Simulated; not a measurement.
# SrSc2H2: a trial structure relaxed

The task: take a trial cell of SrSc2H2 to zero force and stress.

Program: an electronic-structure code. Level of theory: DFT PBE, scalar-relativistic, plane waves, PAW. These are calculated values, not measurements.

## 1. The starting structure

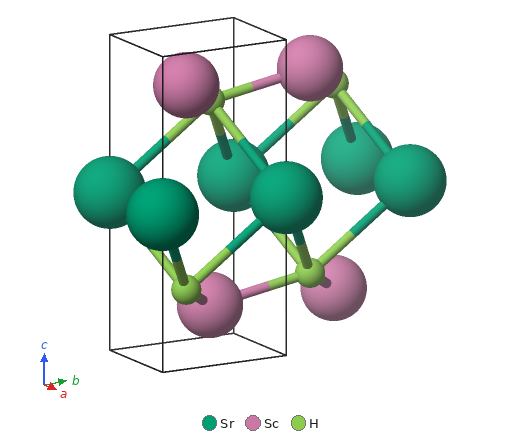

Start, viewed slightly off an axis; strontium teal, scandium pink, hydrogen green. 1×2×1 cells are drawn. Atoms on the faces are drawn again on the opposite ones.

As a file:

```xyz
5
Lattice="3.6126 0.0000 0.0000 -1.8063 3.1286 0.0000 0.0000 0.0000 6.3452" Properties=species:S:1:pos:R:3 pbc="T T T"
Sr    0.0000    0.0000    3.1726
Sc    1.8063    1.0429    5.5115
Sc    0.0000    2.0857    0.8337
H     1.8063    1.0429    1.3994
H     0.0000    2.0857    4.9459
```

A structure generator made this guess: species swapped into a database cell of SrMg2N2 (P-3m1, No. 164), with Sc on the Mg sites and H on the N sites. Lengths come from tabulated atomic sizes and are only a guess.

## 2. Probe: one point on a coarse mesh

input.yaml reads:

```yaml
crystal:
  lattice:
    - [3.61256339, 0.0, 0.0]
    - [-1.80628169, 3.12857167, 0.0]
    - [0.0, 0.0, 6.34523835]
  atoms:
    - { symbol: Sr, position: [0.0, 0.0, 0.5] }
    - { symbol: Sc, position: [0.66666667, 0.33333333, 0.868604] }
    - { symbol: Sc, position: [0.33333333, 0.66666667, 0.131396] }
    - { symbol: H, position: [0.66666667, 0.33333333, 0.22053701] }
    - { symbol: H, position: [0.33333333, 0.66666667, 0.77946299] }
basis:
  ecutwfc: 420
kpoints:
  mp_grid: { grid: [6, 6, 4] }
hamiltonian:
  xc: pbe
scf:
  occupations: { method: gaussian, width: 0.1 }
  lower_state_search: "off"
output:
  forces: true
  stress: true
  eigenvalues: true
```

Run with:

```sh
> dft run input.yaml --threads 1 --pin off --max-ram 2048MiB --backend cpu --events-out ev --progress --plain --runs-dir out
```

Output, shortened:

```text
[...]
SCF converged after 7 iterations
Free energy (F): -7846.106072 eV
[...]
E sigma→0 (E₀):  -7846.088956 eV
Entropy (-TS):   -0.034233 eV (-6.847 meV/atom)
Fermi energy:    11.599635 eV
[...]
--- Forces (eV/Å), atoms counted from 1 ---
  atom   1  Sr     0.00000000    -0.00000000     0.00000000
  atom   2  Sc     0.00000000     0.00000000    -1.13338605
  atom   3  Sc    -0.00000000    -0.00000000     1.13338605
  atom   4  H     -0.00000000     0.00000000    -0.25555166
  atom   5  H      0.00000000    -0.00000000     0.25555166
[...]
--- Stress (GPa, compression-positive) ---
       10.521642       0.000000       0.000000
        0.000000      10.521642      -0.000000
       -0.000000      -0.000000      25.244750
  P = ⅓ Tr σ = 15.4293 GPa (154.293 kbar)
--- Band table (eV; the first three rows and the last of 24) ---
  k-point 0: bands = ["-37.7510", "-37.4594", "-23.7062", "-16.6972", "-16.4411", "-16.4411", "-16.1687", "-16.0437", "-16.0437", "-5.9936", "-5.4559", "-5.4559", "4.0154", "5.7951", "9.6043", "11.5147", "11.5147", "11.7060", "11.7060", "12.4817", "13.4745", "13.4745"]
[...]
```

Run time: 1.3 s. Hardware: 1 thread of Intel Xeon 6975P-C (Granite Rapids), shared host; peak memory 0.41 GiB.

From the probe: pressure 15.4 GPa, largest force 1.13 eV/Å, gap on this mesh none (metal). A cheap, loose relaxation comes first.

(Part 1 of 3 ends here.)
